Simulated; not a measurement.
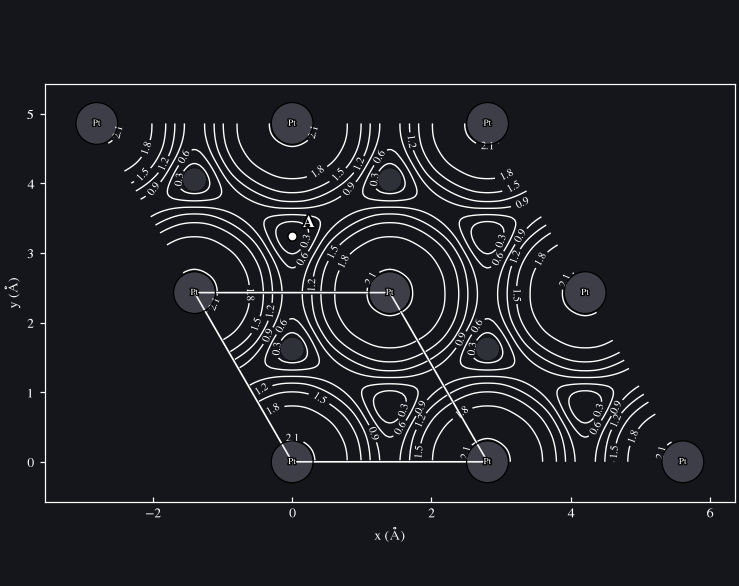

C on a Pt(111) slab cut from the Fm-3m phase, its upper half relaxed before the scan (12 atoms of substrate and one adsorbate in a 2 × 2 cell). C is moved over the surface cell; relaxed at each place: the height of the adsorbate's atoms; substrate rigid; the origin of the map has the adsorbate above Pt9. Places are given modulo a cell vector. The map is drawn in real space over the plane of the surface. The grid has 6 × 6 points; 10 points were computed and 26 follow by symmetry. Places are given in fractions of the 1 × 1 surface cell. Energies: eV, counted from the lowest grid point. Method: DFT PBE, scalar-relativistic, plane waves, PAW. Settings: cutoff 420 eV, k-mesh 6×6×1, gaussian smearing 0.1 eV, no spin polarisation.

In the figure: contour lines labelled in eV (none above 2.1), labelled circles for the atoms of the top layer and small ones for the second layer, the outline of one cell of the 2 × 2 shown, the point A. Between grid points the surface is interpolated.

Question: Find the lowest pass out of the well at A.

Answer: The easiest path leads from the well at a threefold hollow over a third-layer Pt atom, (4/6, 2/6) of the cell vectors to the well at a threefold hollow over a second-layer Pt atom, (2/6, 4/6) of the cell vectors, about 0.039 eV higher. Its highest point lies about 0.77 eV above the bottom of the first well on the interpolated surface, at a bridge site between two Pt atoms, (3/6, 0/6) of the cell vectors. This is the barrier on the constrained surface; relaxing the other coordinates would change it.

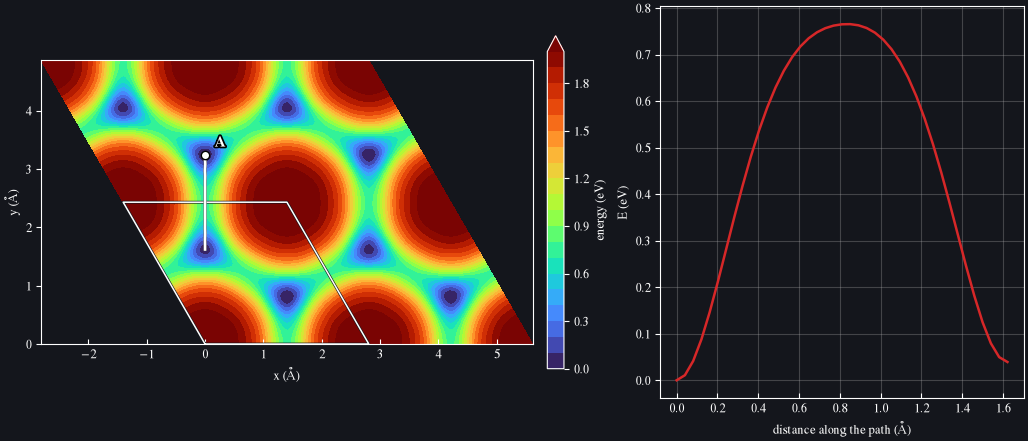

In the figure: filled contours, a line along the lowest path, the outline of one cell of the 2 × 2 shown, one colour for all values above the top of the scale, the energy along the path at the right. Between grid points the surface is interpolated.

PAW datasets: the set soft_1.

Run time: a run of the calculation behind this (13 atoms in its input) needed 8 min of wall time on 4 threads of Intel Xeon 6975P-C (Granite Rapids). The command was `dft run input.yaml --threads 4 --pin off --max-ram 12288MiB --backend cpu --events-out ev --progress --plain --runs-dir out`. The host was shared, and the program was a development build.
